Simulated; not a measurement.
## Single-point calculation, with input and output: TaTi

System: TaTi (Cmmm, 2 atoms in the cell).
Method: DFT, r2SCAN, plane waves, PAW, no spin polarisation.

The structure derives from a Materials Project entry. Figures and captions count atoms from 1; the log counts them from 0 in places.

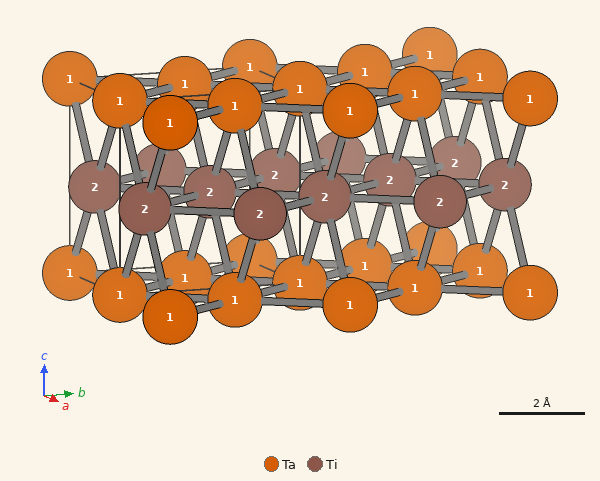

**Figure 1.** The structure as given in the input (ball-and-stick view of the cell 2 times as large as that of the calculation, set on its symmetry axes, repeated 2 × 2 × 1, seen slightly off an axis; atoms are numbered from 1 in the order of the input). An atom can appear more than once, as a periodic image. Near neighbours in the periodic cell (some may lie outside the picture): Ta has 4 Ta at 2.82 Å and 4 Ti at 2.86 Å; Ti has 4 Ta at 2.86 Å and 4 Ti at 2.82 Å.

Input
```yaml
crystal:
  lattice:
    - [1.6328756188, -2.2974925709, 0.0]
    - [1.6328756188, 2.2974925709, 0.0]
    - [0.0, 0.0, 4.6841285287]
  atoms:
    - { symbol: Ta, position: [0.0, 0.0, 0.0] }
    - { symbol: Ti, position: [0.5, 0.5, 0.5] }
basis:
  ecutwfc: 500
  ecutrho_ratio: 4
kpoints:
  mp_grid: { grid: [12, 12, 8] }
hamiltonian:
  xc: r2scan
scf:
  occupations: { method: fermi_dirac, width: 0.001 }
output:
  forces: true
  stress: true
```

Machine: 4 threads of Arm Neoverse V1, 24 GiB of memory available, shared host.

Launched with:
```bash
dft run input.yaml --threads 4 --pin off --max-ram 9216MiB --backend cpu --events-out ev --progress --plain --runs-dir out
```

The program's output
```
Engine: dft, aarch64-unknown-linux-gnu
Pseudopotentials: kind: paw
Pseudopotential: Ta, paw, valence charge 13, recommended cutoff 500 eV (meta_gga), Ta.paw
Pseudopotential: Ti, paw, valence charge 12, recommended cutoff 500 eV (meta_gga), Ti.paw
Functional definition: r2SCAN
  parameter k0 = 0.174
  parameter k1 = 0.065
  parameter a1 = 4.9479
  exchange = r2scan_x(k0 = k0, k1 = k1, a1 = a1)
  correlation = r2scan_c
Crystal: 2 atoms, lattice volume = 35.145 Å³
Basis set: ecut = 500 eV, 869 PW (Γ), exchange–correlation on 96×96×144 points (64 copies of the dense FFT grid, shifted against one another)
Bands: 17, of which v1, the nominal top of the filled ones, is band 13 counted from 1 (12 counted from 0)
Symmetry: 8 space group operations
Space group: Cmmm (ITA 65), of the structure as read, at distance tolerance 3.3e-5 Å
k-points: 215 of 1152
Non-local potential: Ta, projectors of the file, l = 0: 3, l = 1: 2, l = 2: 2, l = 3: 1
Non-local potential: Ti, projectors of the file, l = 0: 3, l = 1: 2, l = 2: 3, l = 3: 1
PAW form: soft (Blöchl's): semilocal exchange-correlation on the pseudo side does not see the compensation charge
PAW frozen core: Ta, regenerated for the run's functional (the file was generated under x = pbe(κ = 0.804, μ = 0.2195149727645171), c = pbe(β = 0.06672455060314922))
PAW frozen core: Ti, regenerated for the run's functional (the file was generated under x = pbe(κ = 0.804, μ = 0.2195149727645171), c = pbe(β = 0.06672455060314922))
PAW one-centre angular grid: Ta, 590 points (default); XC on 160 Gauss nodes
PAW one-centre angular grid: Ti, 590 points (default); XC on 160 Gauss nodes
Initial density: superposition of atomic densities (neutral atoms: chi_scale 0, normalization atom), corrected by the library's trained network
Initial wavefunctions: pseudopotential atomic-orbital guess
Functional: x = r2scan, c = r2scan; τ floored in thin density (d = 2e-4 eV/Å³)
SCF iter   1: F=—  HF=-12448.542974 eV  |F-HF|=—  |Δ(HF+E_count)|=         —  Δρ=2.79e-2  dr2=6.46e-1  dr2_τ=3.61e-2  ethr=1.77e-3  ⟨swp⟩=5.8  Hψ=16151  notcnv=0
preconditioner: auto → none  [insulator: Δε(μ)=0.010 eV  Ē_g=4.331 eV  σ=0.001 eV  W_gap=0.75  n_scr=6 (ndim 8)  ℏωp=18.8 eV  f_vac=0.000  D(μ)=1.30/eV (n_scr^D=6)  ε∞_Penn≈19.8]
SCF iter   2: F=—  HF=-12449.827634 eV  |F-HF|=—  |Δ(HF+E_count)|=    1.28e0  Δρ=1.32e-1  dr2=1.77e1  dr2_τ=4.66e-1  ethr=1.77e-3  ⟨swp⟩=2.9  Hψ=8579  notcnv=0  defer=125  recentre
SCF iter   3: F=—  HF=-12448.537557 eV  |F-HF|=—  |Δ(HF+E_count)|=    1.29e0  Δρ=8.81e-3  dr2=3.73e-2  dr2_τ=1.04e-3  ethr=1.77e-3  ⟨swp⟩=3.2  Hψ=8568  notcnv=0  defer=119
SCF iter   4: F=—  HF=-12448.537530 eV  |F-HF|=—  |Δ(HF+E_count)|=   2.72e-5  Δρ=4.67e-3  dr2=1.70e-2  dr2_τ=6.54e-4  ethr=1.49e-4  ⟨swp⟩=2.1  Hψ=5767  notcnv=0  defer=123
SCF iter   5: F=—  HF=-12448.537161 eV  |F-HF|=—  |Δ(HF+E_count)|=   3.68e-4  Δρ=3.18e-3  dr2=7.84e-3  dr2_τ=1.26e-4  ethr=6.80e-5  ⟨swp⟩=1.0  Hψ=3556  notcnv=0  defer=123
SCF iter   6: F=—  HF=-12448.536732 eV  |F-HF|=—  |Δ(HF+E_count)|=   4.29e-4  Δρ=8.68e-4  dr2=4.64e-4  dr2_τ=6.89e-6  ethr=3.14e-5  ⟨swp⟩=2.0  Hψ=4355  notcnv=0  defer=123
SCF iter   7: F=—  HF=-12448.536703 eV  |F-HF|=—  |Δ(HF+E_count)|=   2.91e-5  Δρ=4.46e-4  dr2=1.46e-4  dr2_τ=2.88e-6  ethr=1.86e-6  ⟨swp⟩=2.0  Hψ=4390  notcnv=0  defer=123
SCF iter   8: F=—  HF=-12448.536694 eV  |F-HF|=—  |Δ(HF+E_count)|=   9.38e-6  Δρ=1.50e-4  dr2=1.31e-5  dr2_τ=2.02e-7  ethr=5.85e-7  ⟨swp⟩=2.0  Hψ=4410  notcnv=0  defer=123
SCF iter   9: F=—  HF=-12448.536693 eV  |F-HF|=—  |Δ(HF+E_count)|=   8.10e-7  Δρ=1.49e-5  dr2=2.09e-7  dr2_τ=3.33e-9  ethr=5.23e-8  ⟨swp⟩=2.0  Hψ=4881  notcnv=0  defer=123
SCF iter  10: F=-12448.536693 eV  HF=-12448.536693 eV  |F-HF|=1.89e-8  |Δ(HF+E_count)|=   1.65e-8  Δρ=4.95e-6  dr2=2.21e-8  dr2_τ=4.30e-10  ethr=4.00e-10  ⟨swp⟩=4.4  Hψ=11368  notcnv=0
SCF 1 converged in 10 iterations: F = -12448.536693 eV  dr2 = 2.21e-8
  greatest PAW one-centre occupation: 1.001 electrons in one spin orbital (limit 2), on the Ti atom at site 1 (counted from 0), in its partial waves of l = 1
```

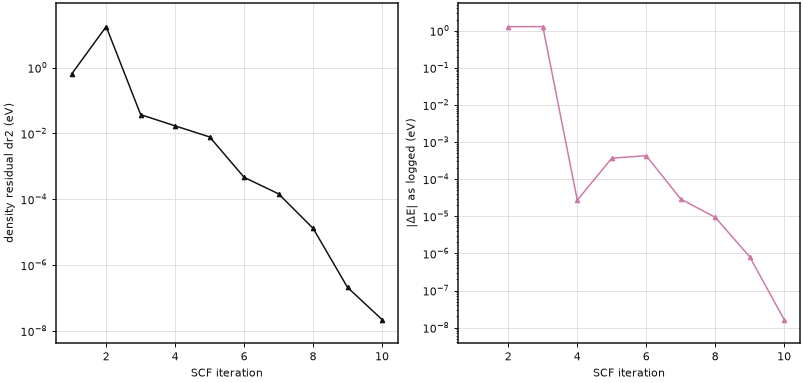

**Figure 2.** Convergence of the self-consistent field: density residual dr2 and size of the energy change against the SCF iteration. The residual comes down, with one marked jump up, by a factor of about 25, at step 2.

```
SCF converged after 10 iterations
Free energy (F): -12448.536693 eV
Harris-Foulkes:  -12448.536693 eV  (|F-HF|=1.89e-8)
Internal energy: -12448.536674 eV  (E = F + TS)
E sigma→0 (E₀):  -12448.536683 eV
Entropy (-TS):   -0.000019 eV (-0.010 meV/atom)
Fermi energy:    15.981025 eV
--- Per-component energies (eV) ---
  E_band       = -285.309963
  E_kinetic    = 639.568701
  E_local      = -1350.363717  (includes V_loc(G=0)·N_el)
  E_nonlocal   = 22.364956
  E_hartree    = 518.978397
  E_xc         = -297.220977
  E_vxc        = -354.829332  (∫ρ·V_xc dr)
  E_paw        = -9479.641001  (= ΣΔE_a)
  E_vpaw       = -300.419946  (= ΣTr[D̂ρ^β])
  E_aug_tail   = 0.000174  (compensation charges beyond the density's cutoff)
  E_vtau       = 20.410048  (kinetic-family band-sum trace: ∫τ·v_τ [+ j·A + Jᵃ·Aᵃ] dr)
  E_ewald      = -2501.213469
  E_core_change = -1.009737  (= ΣΔE_core)
  E_smearing   = -0.000019  (= −TS)
  E_closure    = -0.000000  (closes the sum)
  Σ components = -12448.536693   (vs F -12448.536693, Δ=0.00e0)
--- Forces (eV/Å), atoms counted from 1 ---
  atom   1  Ta     0.00000000    -0.00000000     0.00000000
  atom   2  Ti     0.00000000     0.00000000     0.00000000
  max |Σ_I F_I| component: 6.41e-30 eV/Å
--- Stress (GPa, compression-positive) ---
       -0.572263       0.000000       0.000000
        0.000000      -0.130573       0.000000
        0.000000       0.000000      -0.312315
  P = ⅓ Tr σ = -0.3384 GPa (-3.384 kbar)
```

Key numbers

```tsv
quantity	value
outcome	converged
space group (tolerance 0.01 Å)	Cmmm (65)
electrons treated	25
free energy	−12448.5367 eV
Fermi energy	15.981 eV
pressure	−0.34 GPa
largest force (length of the vector)	under 0.001 eV/Å
wall time	4.9 s (CPU time 19 s)
peak memory	0.53 GiB
```

Settings chosen away from the usual ones: scf.occupations.method = "fermi_dirac", scf.occupations.width = 0.001. Spin–orbit coupling is left out, which matters for Ta.
